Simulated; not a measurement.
# Charge states of H_i in AgCl

An H interstitial, placed at a bond centre next to Cl (H_i) in AgCl (Fm3̄m), in a supercell of 54 atoms, by r²SCAN. Formation energies are given with chemical potentials of the pure elements. Each straight piece belongs to one charge state, whose charge is the slope; dots mark the transition levels.

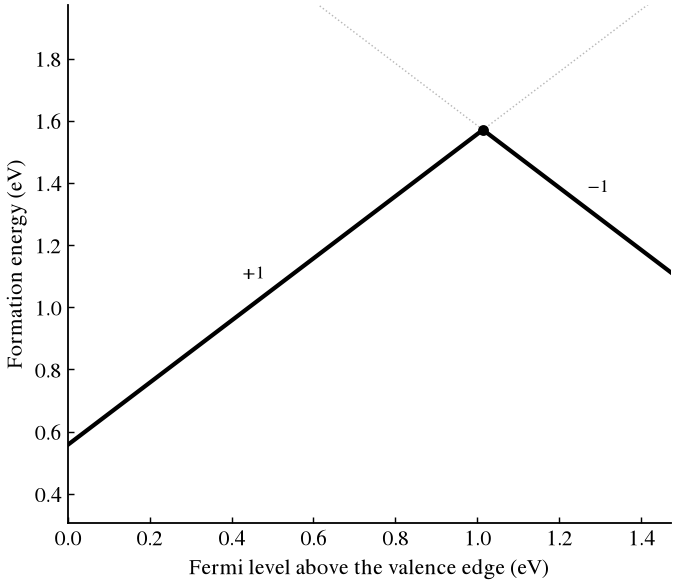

## Read from the plot

1. Which charge state is the lowest with the Fermi level 0.3 eV above the valence edge, and what does the defect cost there?
2. Where is the level ε(+1/−1)?

## Answers

1. +1, at 0.86 eV.
2. 1.01 eV above the valence edge, which is 0.46 eV below the conduction edge.

Charge states from +1 to −1 were run. Only this site was run; in some charge states another one may be lower. Charged states carry corrections for the periodic images and the potential's zero, of up to 0.16 eV. The gap is 1.47 eV in r²SCAN, as a rule still less than the measured one. H is taken from the pure element. If one of its compounds is more stable under these conditions, the defect costs more, by the same amount in every charge state.

Unless a measurement is named, the values are calculated.

Measured cost of this study's runs, whether or not they are used above, all on 4 threads of Arm Neoverse V1, shared host:

| run | level | formula | atoms | charge | k-mesh | cutoff | runs | wall time |
| --- | --- | --- | --- | --- | --- | --- | --- | --- |
| relaxation of atoms | r2SCAN | Ag27HCl27 | 55 | -1 | 1×1×1 | 500 eV | 1 | 18 min |
| relaxation of atoms | r2SCAN, spin-polarised | Ag27HCl27 | 55 | 0 | 1×1×1 | 500 eV | 1 | 17 min |
| relaxation of atoms | r2SCAN | Ag27HCl27 | 55 | +1 | 1×1×1 | 500 eV | 1 | 5 min |
| SCF and bands | r2SCAN | AgCl | 2 | 0 | 3×3×3 | 500 eV | 1 | 2 s |
| SCF, from a saved state | r2SCAN | Ag27HCl27 | 55 | -1 | 2×2×2 | 500 eV | 1 | 5.1 min |
| SCF, from a saved state | r2SCAN, spin-polarised | Ag27HCl27 | 55 | 0 | 2×2×2 | 500 eV | 2 | 13 to 14 min each |
| SCF and fields at the nuclei, from a saved state | r2SCAN, spin-polarised | Ag27HCl27 | 55 | 0 | 2×2×2 | 500 eV | 1 | 12 min |
| SCF, from a saved state | r2SCAN | Ag27HCl27 | 55 | +1 | 2×2×2 | 500 eV | 1 | 4.9 min |
| SCF and bands | r2SCAN | AgCl | 2 | 0 | 6×6×6 | 500 eV | 1 | 2.9 s |
| place-levels (post-processing) | r2SCAN | Ag27HCl27 | 55 | 0 | – | – | 1 | 0.37 s |

Each time is that of one step. Some steps read the files of earlier runs, which need not all be listed here.
